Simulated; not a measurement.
# LuVO₄: holes along c and perpendicular to it

LuVO₄ in the tetragonal space group I4₁/amd, a = 7.023 Å and c = 6.231 Å. The plot compares the c axis with directions perpendicular to it, at 300 K. The bands were computed in the unnamed code with r²SCAN and spin–orbit coupling on 8 × 8 × 8 k-points. The curves assume rigid bands and one relaxation time τ for all carriers. The run uses the measured cell.

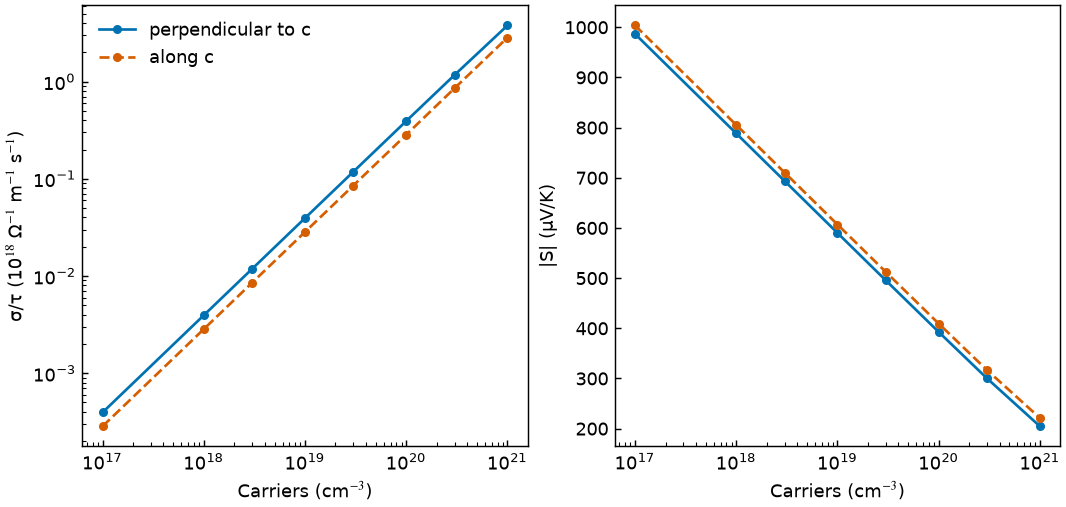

At 10²⁰ holes per cm³ σ/τ is 1.4 times as large perpendicular to c as along it, while |S| differs by 17 µV/K (393 perpendicular to c, 409 along it). The ratio is that of σ/τ; a relaxation time that depends on direction would change it.

Measured cost of this study's runs, whether or not they are used above (unnamed code, r2SCAN, spin-orbit, LuVO4, 12 atoms, k-mesh 6×6×6, cutoff 500 eV), all on 4 threads of Intel Xeon at 2.50GHz (Skylake/Cascade Lake), shared host:

| run | dense mesh | wall time |
| --- | --- | --- |
| SCF | – | 4.1 min |
| SCF, dense-mesh levels and bands, from a saved state | 8×8×8 | 11 min |
| SCF and states at listed k-points, from a saved state | – | 11 min |

Each time is that of one step. Some steps read the files of earlier runs, which need not all be listed here.
